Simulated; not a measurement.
# Ti$_{3}$Tl: what the electrons do

Space group I4/mmm; the calculation finds a residual pressure of about −7 GPa at this fixed cell. The cell comes from a database of computed structures, not from a measurement.

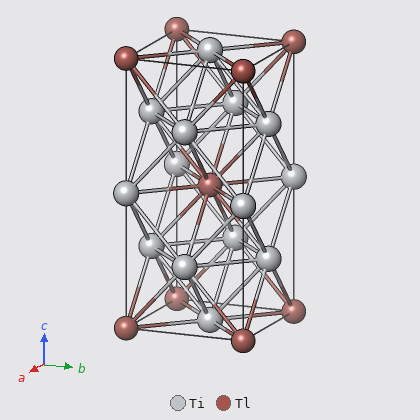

The conventional cell.

Input

```
crystal:
  lattice:
    - [4.05150896, 0.0, 0.0]
    - [0.0, 4.05150896, 0.0]
    - [-2.02575448, -2.02575448, 4.42773684]
  atoms:
    - { symbol: Ti, position: [0.25, 0.75, 0.5] }
    - { symbol: Ti, position: [0.75, 0.25, 0.5] }
    - { symbol: Ti, position: [0.5, 0.5, 0.0] }
    - { symbol: Tl, position: [0.0, 0.0, 0.0] }
basis:
  ecutwfc: 500
  fft_grid_basis: typed
kpoints:
  mp_grid: { grid: [10, 10, 10] }
hamiltonian:
  xc: lda
  pseudopotentials: { kind: paw }
scf:
  occupations: { method: gaussian, width: 0.05 }
output:
  forces: true
  stress: true
  eigenvalues: true
  bader: true
  write_density: true
  volumetric_format: npy
  elf: true
```

Launched as:

```sh
dft run input.yaml --threads 1 --pin off --max-ram 2560MiB --backend cpu --events-out ev --progress --plain --runs-dir out
```

The picture shows the conventional cell (a = 4.05 Å, b = 4.05 Å, c = 8.86 Å, α = 90.00°, β = 90.00°, γ = 90.00°).

The calculation used an electronic-structure code, DFT LDA, scalar-relativistic, plane waves, PAW.

Core electrons are frozen (PAW), so the maps are meaningful between the atoms, not at the nuclei.

### 1. Bonding charge

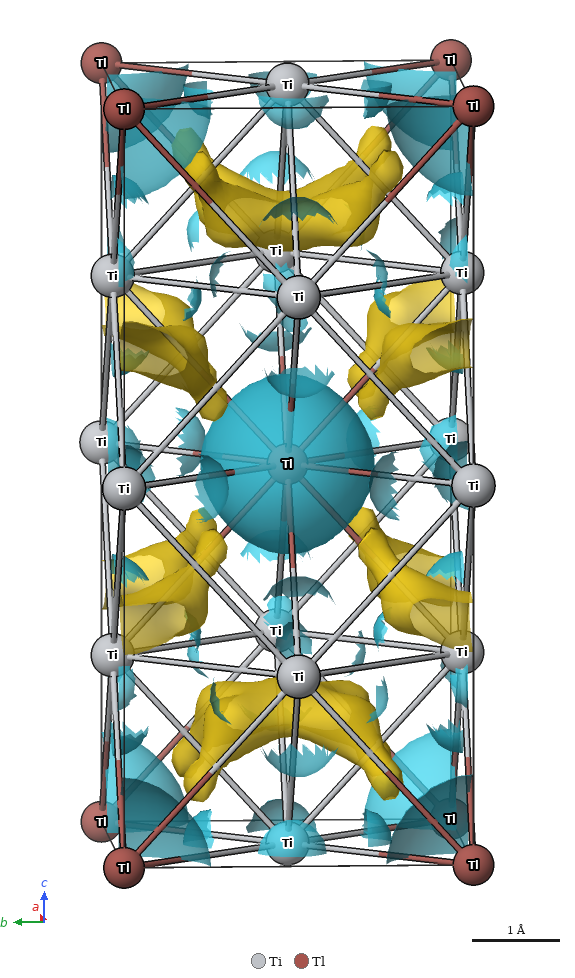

Deformation density (self-consistent density less superposed neutral spherical atoms): yellow surfaces at +0.03 and cyan ones at −0.03 e/Å³, in the conventional cell seen at an oblique angle (the regions close to the nuclei are left out). Cores are masked to 1.0 Å (Ti) and 0.9 Å (Tl).

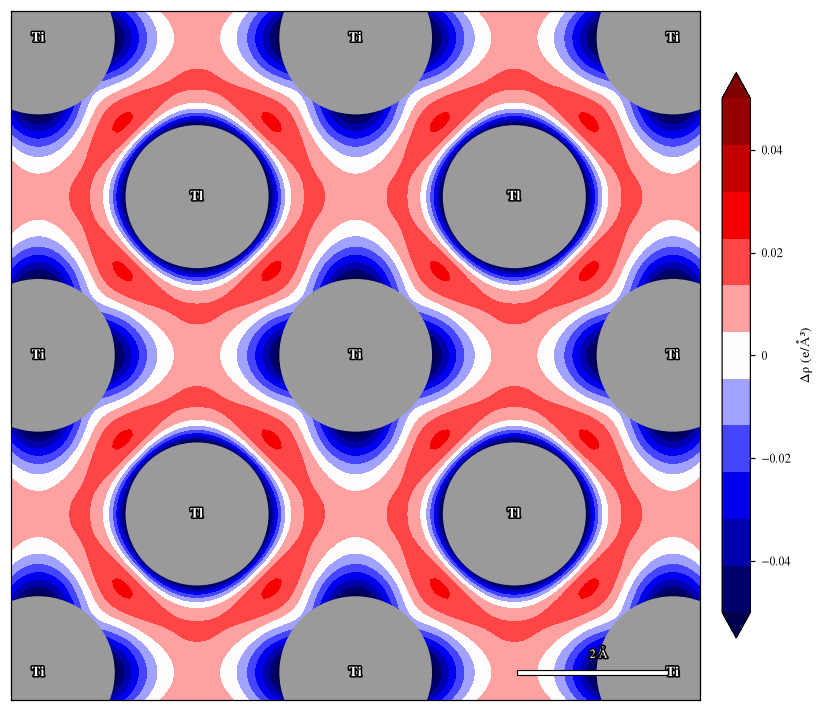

Also shown: a map on the (001) plane of the conventional cell, with grey discs over the atomic cores.

Where does charge go when the atoms form this crystal?

Ti–Ti (2.86 Å): Δρ is +0.019 e/Å³ at the midpoint (this contact isn't in the plane drawn).
- Ti–Tl (2.86 Å): Δρ is +0.02 e/Å³ at the midpoint.
- Over the whole cell, outside the masked cores, the largest gain, 0.04 e/Å³, lies 1.7 Å from a titanium nucleus, and the largest loss lies at the edge of the masked cores of Ti and Tl.
- In all about 0.20 e an atom is rearranged against the free atoms.

### 2. States by energy

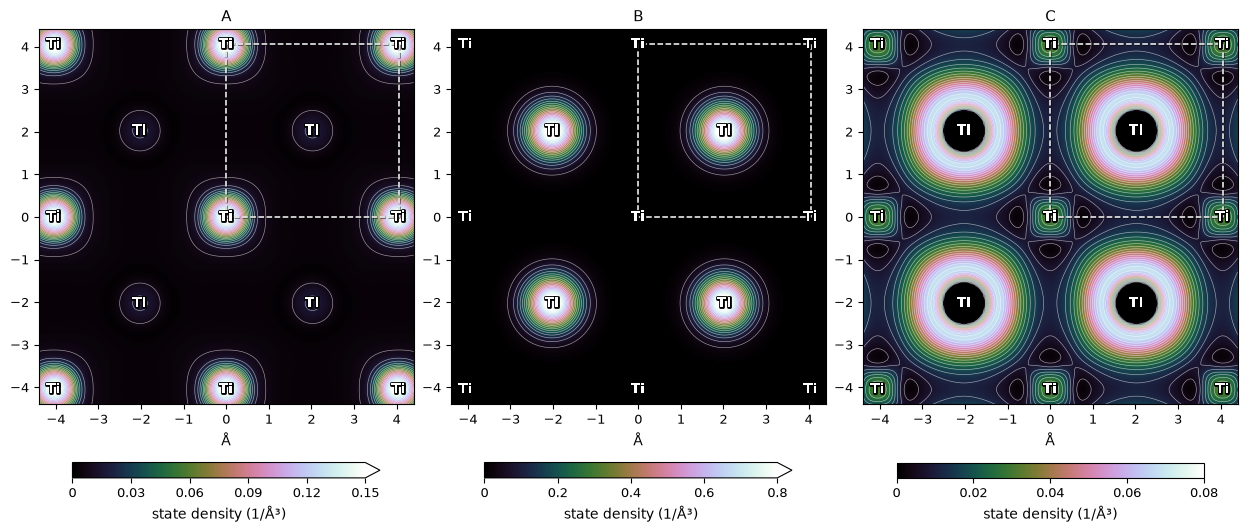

Ti$_{3}$Tl: densities of the states in three energy windows, on the (001) plane of the conventional cell.

The windows, about the Fermi level, are −11.63 to −11.22 eV, −9.0 to −6.8 eV and −1.2 to 0.0 eV. Which panel shows which?

Panel A: −1.2 to 0.0 eV, the filled states just under the Fermi level, mainly Ti 3d (85 %).
Panel B: −11.63 to −11.22 eV, a separate group of bands, mainly Tl 5d (over 95 %).
Panel C: −9.0 to −6.8 eV, a separate group of bands, mainly Tl 6s (60 %), Ti 4s (20 %) and Ti 3d (10 %).
The characters are Löwdin shares on a minimal set of atomic orbitals.

### 3. Change of volume

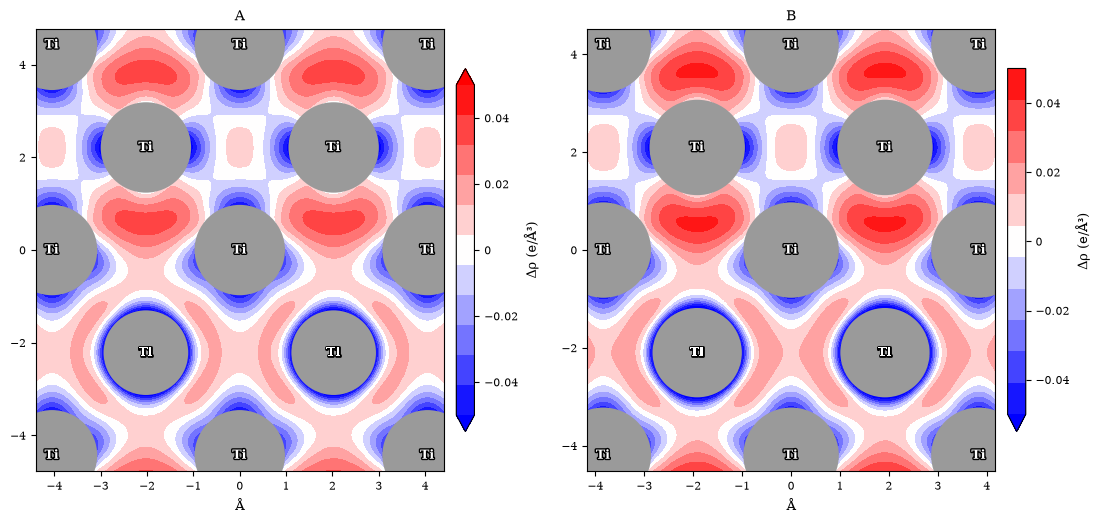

Ti$_{3}$Tl: deformation density on the (100) plane of the conventional cell at two volumes, with the same fractional coordinates and one colour scale. Grey discs cover the cores.

How do the two volumes compare, and how does the bonding charge respond?

A is the larger cell: B has 85 % of the volume of A. The pressure is −7 GPa in A and 16 GPa in B. The rearranged charge is 0.20 e an atom in A and 0.19 e in B.

### 4. Moving an atom

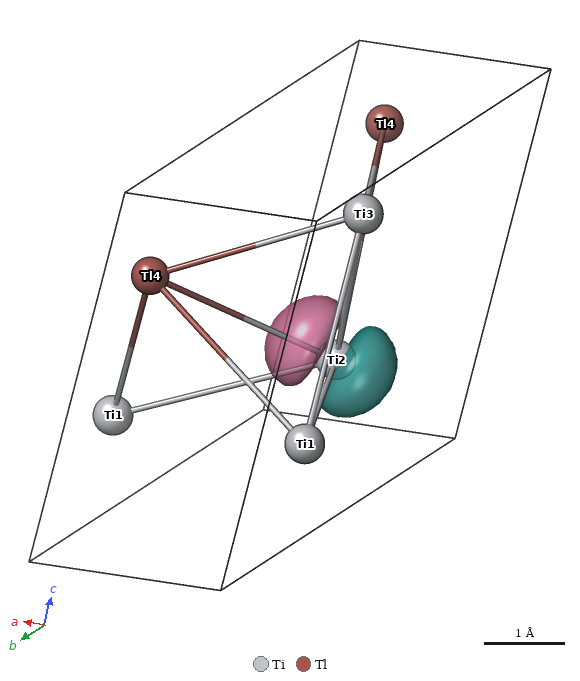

Ti$_{3}$Tl: one atom of the 4-atom cell (and its periodic copies) was moved a little. Density after less density before, teal at +0.8 and pink at −0.8 e/Å³, seen at an oblique angle; cell a = 4.05 Å, b = 4.05 Å, c = 5.27 Å, α = 112.59°, β = 112.59°, γ = 90.00°. The lobes lie largely inside the PAW sphere, where the density is a smoothed one.

Find the displaced atom and its direction.

Ti2 moved towards the teal lobe, down and to the right in the picture. In the run the shift was 0.15 Å roughly along [−1 −1 −1] in the axes of the cell drawn.

How much does the computed force on the atom change?

The force on it changes by 0.93 eV/Å along the move, against it: a stiffness of about 6.2 eV/Å² for this sublattice shift.

### 5. Putting it together

The two pressures give a mean stiffness −ΔP/Δln V of about 142 GPa over this range, with the atoms held at their fractional positions.

Run times: 75 s (base cell), 24 s (state densities), 78 s (scaled cell) and 4.8 min (moved atom), on 1 thread of Arm Neoverse N1 (shared host).
